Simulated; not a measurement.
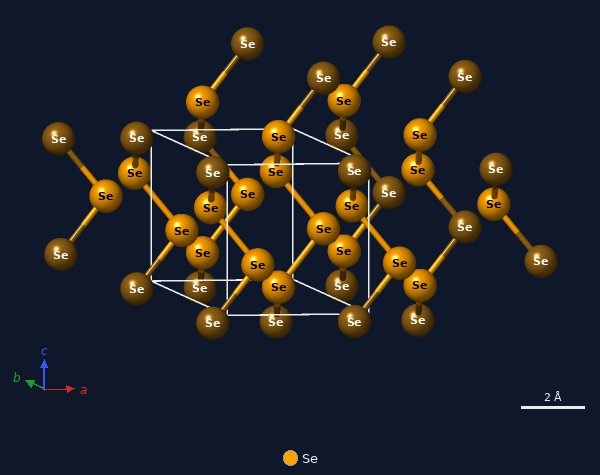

Fig. 1: The input geometry (ball-and-stick view of the cell of the calculation, repeated 2 × 2 × 1, seen at an oblique angle; neighbours outside the cell are drawn fainter). Near neighbours in the crystal (not all of them lie inside the picture): Se has 2 Se at 2.37 Å.

Se: single-point calculation

- system: Se (P3₁21, 3 atoms in the cell)
- method: DFT, r2SCAN, PAW with the program's default frozen-core files, scalar-relativistic; levels and slopes about the band extrema at the converged density, no spin polarisation

The structure derives from an entry of the Crystallography Open Database.

Input:
```yaml
crystal:
  lattice:
    - [4.50319276925, 0.0, 0.0]
    - [-2.25159638462, 3.89987933631, 0.0]
    - [0.0, 0.0, 4.99213047778]
  atoms:
    - { symbol: Se, position: [0.217211487743, 0.0, 0.333333333333] }
    - { symbol: Se, position: [0.0, 0.217211487743, 0.666666666667] }
    - { symbol: Se, position: [0.782788512257, 0.782788512257, 0.0] }
kpoints:
  mp_grid: { grid: [6, 6, 4] }
scf:
  occupations: { method: fixed }
hamiltonian:
  xc: r2scan
  pseudopotentials: { kind: paw }
output:
  eigenstates:
    kpoints:
      - [0.333333333, 0.333333333, -0.5]
      - [0.33691686, 0.33154157, -0.5]
      - [0.340500387, 0.329749806, -0.5]
      - [0.347667441, 0.326166279, -0.5]
      - [0.329749806, 0.335125097, -0.5]
      - [0.326166279, 0.33691686, -0.5]
      - [0.318999226, 0.340500387, -0.5]
      - [0.333333333, 0.336436759, -0.5]
      - [0.333333333, 0.339540184, -0.5]
      - [0.333333333, 0.345747035, -0.5]
      - [0.333333333, 0.330229908, -0.5]
      - [0.333333333, 0.327126483, -0.5]
      - [0.333333333, 0.320919632, -0.5]
      - [0.333333333, 0.333333333, -0.496027389]
      - [0.333333333, 0.333333333, -0.492054778]
      - [0.333333333, 0.333333333, -0.484109555]
      - [0.333333333, 0.333333333, -0.503972611]
      - [0.333333333, 0.333333333, -0.507945222]
      - [0.333333333, 0.333333333, -0.515890445]
      - [0.33586727, 0.334260818, -0.5]
      - [0.338401206, 0.335188303, -0.5]
      - [0.343469078, 0.337043273, -0.5]
      - [0.330799397, 0.332405848, -0.5]
      - [0.328265461, 0.331478363, -0.5]
      - [0.323197589, 0.329623393, -0.5]
      - [0.33586727, 0.332066365, -0.49719094]
      - [0.338401206, 0.330799397, -0.494381879]
      - [0.343469078, 0.328265461, -0.488763759]
      - [0.330799397, 0.334600301, -0.50280906]
      - [0.328265461, 0.33586727, -0.505618121]
      - [0.323197589, 0.338401206, -0.511236241]
      - [0.333333333, 0.335527786, -0.49719094]
      - [0.333333333, 0.33772224, -0.494381879]
      - [0.333333333, 0.342111146, -0.488763759]
      - [0.335402284, 0.334090622, -0.497706412]
      - [0.337471234, 0.33484791, -0.495412824]
      - [0.341609134, 0.336362487, -0.490825647]
      - [0.331264383, 0.332576045, -0.502293588]
      - [0.329195433, 0.331818757, -0.504587176]
      - [0.325057532, 0.33030418, -0.509174353]
      - [0.0, 0.0, -0.5]
      - [0.003583527, -0.001791763, -0.5]
      - [0.007167054, -0.003583527, -0.5]
      - [0.014334108, -0.007167054, -0.5]
      - [0.0, 0.003103425, -0.5]
      - [0.0, 0.006206851, -0.5]
      - [0.0, 0.012413701, -0.5]
      - [0.0, 0.0, -0.496027389]
      - [0.0, 0.0, -0.492054778]
      - [0.0, 0.0, -0.484109555]
      - [0.002533936, 0.000927485, -0.5]
      - [0.005067872, 0.00185497, -0.5]
      - [0.010135745, 0.00370994, -0.5]
      - [0.002533936, -0.001266968, -0.49719094]
      - [0.005067872, -0.002533936, -0.494381879]
      - [0.010135745, -0.005067872, -0.488763759]
      - [0.0, 0.002194453, -0.49719094]
      - [0.0, 0.004388906, -0.494381879]
      - [0.0, 0.008777812, -0.488763759]
      - [0.00206895, 0.000757288, -0.497706412]
      - [0.0041379, 0.001514577, -0.495412824]
      - [0.008275801, 0.003029153, -0.490825647]
      - [0.0, -0.5, -0.5]
      - [0.003583527, -0.501791763, -0.5]
      - [0.007167054, -0.503583527, -0.5]
      - [0.014334108, -0.507167054, -0.5]
      - [0.0, -0.496896575, -0.5]
      - [0.0, -0.493793149, -0.5]
      - [0.0, -0.487586299, -0.5]
      - [0.0, -0.5, -0.496027389]
      - [0.0, -0.5, -0.492054778]
      - [0.0, -0.5, -0.484109555]
      - [0.002533936, -0.499072515, -0.5]
      - [0.005067872, -0.49814503, -0.5]
      - [0.010135745, -0.49629006, -0.5]
      - [0.002533936, -0.501266968, -0.49719094]
      - [0.005067872, -0.502533936, -0.494381879]
      - [0.010135745, -0.505067872, -0.488763759]
      - [0.0, -0.497805547, -0.49719094]
      - [0.0, -0.495611094, -0.494381879]
      - [0.0, -0.491222188, -0.488763759]
      - [0.00206895, -0.499242712, -0.497706412]
      - [0.0041379, -0.498485423, -0.495412824]
      - [0.008275801, -0.496970847, -0.490825647]
    de_dk: true
    e_range: [-3, 4.395185623562]
checkpoint:
  read: ck
```

Launched with:
```bash
dft run input.yaml --threads 1 --pin off --max-ram 3072MiB --backend cpu --events-out ev --progress --plain --runs-dir out
```

Output:
```
Engine: dft, x86_64-unknown-linux-gnu
Pseudopotentials: kind: paw
Pseudopotential: Se, paw, valence charge 16, recommended cutoff 500 eV (meta_gga), Se.paw
Functional definition: r2SCAN
  parameter k0 = 0.174
  parameter k1 = 0.065
  parameter a1 = 4.9479
  exchange = r2scan_x(k0 = k0, k1 = k1, a1 = a1)
  correlation = r2scan_c
Crystal: 3 atoms, lattice volume = 87.671 Å³
Basis set: ecut = 500 eV, 2221 PW (Γ), exchange–correlation on 144×144×160 points (64 copies of the dense FFT grid, shifted against one another)
Bands: 29, of which v1, the nominal top of the filled ones, is band 24 counted from 1 (23 counted from 0)
Symmetry: 6 space group operations
Space group: P3121 (ITA 152), of the structure as read, at distance tolerance 4.4e-5 Å
k-points: 24 of 144 (time reversal used)
Non-local potential: Se, projectors of the file, l = 0: 2, l = 1: 2, l = 2: 3, l = 3: 1
PAW form: soft (Blöchl's): semilocal exchange-correlation on the pseudo side does not see the compensation charge
PAW frozen core: Se, regenerated for the run's functional (the file was generated under x = pbe(κ = 0.804, μ = 0.2195149727645171), c = pbe(β = 0.06672455060314922))
PAW one-centre angular grid: Se, 590 points (default); XC on 160 Gauss nodes
Initial density: read from a saved state, or passed on in memory by an earlier SCF of this step, an earlier step, the calling program or the single point that the run made first
Stability of the state it starts from, as read at its close in the unpolarized treatment: not read negative (Ritz values of 1 − χ₀K, real part plus size of imaginary part, from 0.94 to 1.0, by its mixing steps under the symmetry group of the SCF that read it)
Initial wavefunctions: pseudopotential atomic-orbital guess
Functional: x = r2scan, c = r2scan; τ floored in thin density (d = 2e-4 eV/Å³)
iter 1 solved again at ethr=2.77e-8 eV; its pass at ethr=3.10e-3 eV (dr2=1.33e-5 eV) is discarded
SCF iter   1: F=—  HF=-16434.378392 eV  |F-HF|=—  |Δ(HF+E_count)|=         —  Δρ=1.83e-7  dr2=4.14e-11  dr2_τ=5.93e-13  ethr=2.77e-8  ⟨swp⟩=3.0  Hψ=4156  notcnv=0  defer=70
eigensolver tolerance schedule: the retry pair's looser diagonalisation over-reported the residual by 320931.60 of it (diagonalisation noise at an unbounded share of the residual, at the tolerance the schedule requests for it); recorded, not acted on — ethr = c·dr2/N_el stays at c = 1.0e-1
preconditioner: auto → Resta (q_TF=auto, 2.468 Å⁻¹)  ε∞=3.4  [insulator: Δε(μ)=1.323 eV  Ē_g=10.904 eV  n_scr=20 (ndim 8)  ℏωp=16.8 eV  f_vac=0.135  ε∞_Penn≈3.4]
SCF iter   2: F=—  HF=-16434.378393 eV  |F-HF|=—  |Δ(HF+E_count)|=   1.31e-6  Δρ=8.39e-8  dr2=7.40e-12  dr2_τ=4.83e-13  ethr=1.00e-12  ⟨swp⟩=7.7  Hψ=3559  notcnv=0
SCF iter   3: F=-16434.378393 eV  HF=-16434.378393 eV  |F-HF|=1.09e-11  |Δ(HF+E_count)|=  3.64e-12  Δρ=5.92e-8  dr2=3.38e-12  dr2_τ=7.34e-14  ethr=1.00e-12  ⟨swp⟩=2.0  Hψ=1368  notcnv=0
SCF 1 converged in 3 iterations: F = -16434.378393 eV  dr2 = 3.38e-12
  greatest PAW one-centre occupation: 1.000 electrons in one spin orbital (limit 2), on the Se atom at site 2 (counted from 0), in its partial waves of l = 2
NSCF: frozen V_eff on 84 k-points
SCF converged after 3 iterations
Free energy (F): -16434.378393 eV
Harris-Foulkes:  -16434.378393 eV  (|F-HF|=1.09e-11)
Internal energy: -16434.378393 eV  (E = F + TS)
E sigma→0 (E₀):  -16434.378393 eV
Fermi energy:    5.686525 eV
--- Per-component energies (eV) ---
  E_band       = -1308.239420
  E_kinetic    = 351.151294
  E_local      = -8030.678464  (includes V_loc(G=0)·N_el)
  E_nonlocal   = -1781.813366
  E_hartree    = 3917.766368
  E_xc         = -292.153874
  E_vxc        = -314.193146  (∫ρ·V_xc dr)
  E_paw        = -5777.480597  (= ΣΔE_a)
  E_vpaw       = 615.835417  (= ΣTr[D̂ρ^β])
  E_aug_tail   = -0.000622  (compensation charges beyond the density's cutoff)
  E_vtau       = 15.926795  (kinetic-family band-sum trace: ∫τ·v_τ [+ j·A + Jᵃ·Aᵃ] dr)
  E_ewald      = -4815.874821
  E_core_change = -5.294311  (= ΣΔE_core)
  E_smearing   = -0.000000  (= −TS)
  E_closure    = 0.000000  (closes the sum)
  Σ components = -16434.378393   (vs F -16434.378393, Δ=0.00e0)
--- Band table (eV; the first three rows and the last of 24) ---
  k-point 0: bands = ["-43.3594", "-43.3594", "-43.3173", "-43.3100", "-43.3100", "-43.2619", "-43.1261", "-43.1203", "-43.1203", "-43.0701", "-43.0701", "-43.0662", "-43.0407", "-43.0126", "-43.0126", "-10.5322", "-6.3329", "-6.3329", "1.7078", "1.7078", "2.0284", "3.6186", "3.6186", "5.2869", "7.9421", "7.9421", "8.2662", "12.1629", "12.7266"]
  k-point 1: bands = ["-43.3741", "-43.3406", "-43.3192", "-43.3152", "-43.3007", "-43.2691", "-43.1257", "-43.1229", "-43.1178", "-43.0718", "-43.0684", "-43.0665", "-43.0371", "-43.0197", "-43.0082", "-10.2291", "-7.9809", "-4.7908", "1.0737", "2.0193", "2.1322", "3.8212", "4.1019", "4.8692", "7.5300", "7.5744", "7.8260", "13.1344", "13.3962"]
  k-point 2: bands = ["-43.3796", "-43.3260", "-43.3260", "-43.3169", "-43.2855", "-43.2855", "-43.1248", "-43.1248", "-43.1167", "-43.0724", "-43.0672", "-43.0672", "-43.0288", "-43.0288", "-43.0068", "-9.3472", "-9.3472", "-4.0725", "0.6330", "2.2093", "2.2093", "4.2375", "4.2375", "4.6081", "7.2414", "7.3328", "7.3328", "12.6963", "13.6630"]
  k-point 23: bands = ["-43.3795", "-43.3258", "-43.3258", "-43.3169", "-43.2856", "-43.2856", "-43.1248", "-43.1248", "-43.1166", "-43.0727", "-43.0670", "-43.0670", "-43.0295", "-43.0295", "-43.0058", "-9.0286", "-9.0286", "-5.0200", "-0.0639", "0.9129", "0.9129", "4.6945", "5.4225", "5.4225", "7.0098", "8.7581", "8.7581", "12.6961", "14.0621"]
```

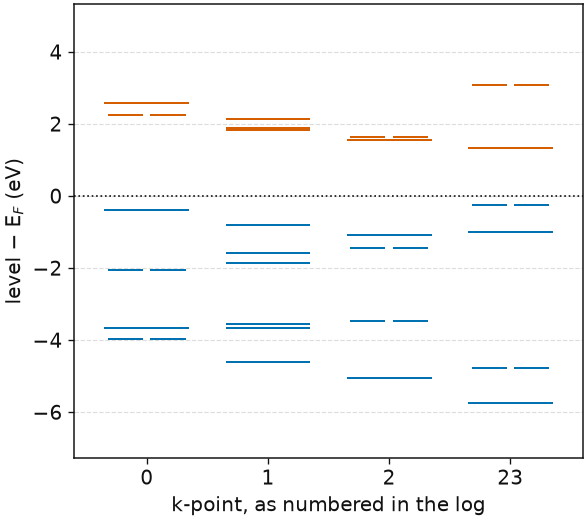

Fig. 2: Kohn–Sham levels near the Fermi level (dotted) at the few k-points that the log prints; levels within 0.02 eV of each other stand side by side. Among these points the highest filled and lowest empty levels are 1.59 eV apart; the gap on the full mesh, 1.32 eV, has an edge at a point that isn't printed.

Summary:

```json
{"quantity": "outcome", "value": "converged"}
{"quantity": "space group (tolerance 0.01 Å)", "value": "P3₁21 (152)"}
{"quantity": "electrons treated", "value": "48"}
{"quantity": "free energy", "value": "−16434.3784 eV"}
{"quantity": "Fermi energy", "value": "5.687 eV"}
{"quantity": "gap on the k-point mesh", "value": "1.32 eV"}
{"quantity": "hardware", "value": "1 thread of Intel Xeon (Granite Rapids), 64 GiB of memory available, shared host"}
{"quantity": "wall time", "value": "16 s"}
{"quantity": "peak memory", "value": "0.58 GiB"}
```
